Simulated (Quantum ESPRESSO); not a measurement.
Consider KI, space group Fm-3m.

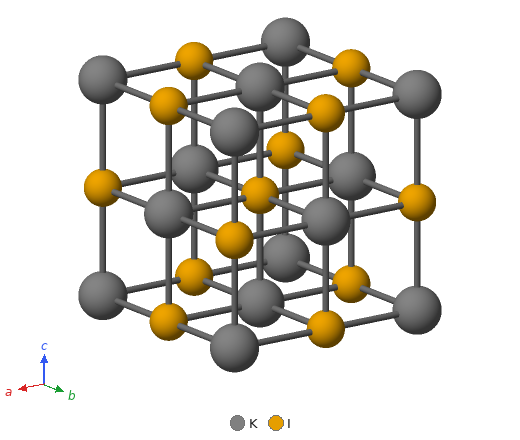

The structure (potassium grey, iodine orange). Some periodic images of atoms are drawn too.

```xyz
2
Lattice="0.0000 3.4255 3.4255 3.4255 0.0000 3.4255 3.4255 3.4255 0.0000" Properties=species:S:1:pos:R:3 pbc="T T T"
K     0.0000    0.0000    0.0000
I     3.4255    3.4255    3.4255
```

Computed with Quantum ESPRESSO 7.5: DFT LDA, scalar-relativistic, plane waves, GBRV ultrasoft pseudopotentials. Run with cutoff 40 Ry, 8×8×8 k-mesh, fixed occupations, response threshold 1.00e-18, field response on, q point (0, 0, 0).

**Question.** Predict the Born charge (rows field, columns displacement), before the sum rule.

Neutrality makes the Born charges add up to zero, which they do to 0.01 e. The most electronegative element, I, alone carries negative charge. Mean Born charge (rows field, columns displacement), before the sum rule: K1 1.10, I2 -1.11 e.

Born charge (rows field, columns displacement), before the sum rule (e), principal values of the symmetric part by kind of site:

```csv
atom,atoms with these values,low,middle,high,mean
K1,1,1.10,1.10,1.10,1.10
I2,1,-1.11,-1.11,-1.11,-1.11
```

In full for I2:

```
-1.11  0.00  0.00
 0.00 -1.11  0.00
 0.00  0.00 -1.11
```

Wall times in the study that this comes from, which may hold more runs than are used here (LDA, KI, cutoff 40 Ry), on shared hosts:

| program | run | atoms | k-mesh | supercell | hardware | runs | wall time |
| --- | --- | --- | --- | --- | --- | --- | --- |
| Quantum ESPRESSO's pw.x | SCF | 2 | 4×4×4 | – | 8 MPI ranks of Arm Neoverse N1 | 1 | 3.9 s |
| Quantum ESPRESSO's pw.x | cell relaxation | 2 | 6×6×6 | – | 8 MPI ranks of Arm Neoverse N1 | 1 | 44 s |
| Quantum ESPRESSO's pw.x | SCF | 2 | 8×8×8 | – | 8 MPI ranks of Arm Neoverse N1 | 6 | 11 to 19 s each |
| Quantum ESPRESSO's ph.x | phonons by linear response | 2 | 8×8×8 | – | 8 MPI ranks of Arm Neoverse N1 | 6 | 2.4 to 2.8 min each |
| Quantum ESPRESSO's pw.x | SCF | 16 in the unit cell | 2×2×2 | 2×2×2 | 4 MPI ranks of Arm Neoverse N1 | 7 | 7.2 to 10 min each |

Each time is that of one step. Some steps read the files of earlier runs, which need not all be listed here.

[Logs are printed without paths, hosts, clocks, repeated set-up lines and the standing remarks that a program may print on its own settings, such as how far it seeks lower states.]

[Hosts, paths, dates, database ids (printed as entryN), source tags and the programs' standing remarks are cut or masked in the printed files.]

[A step with changed settings may run another functional than the one named; its input shows which.]
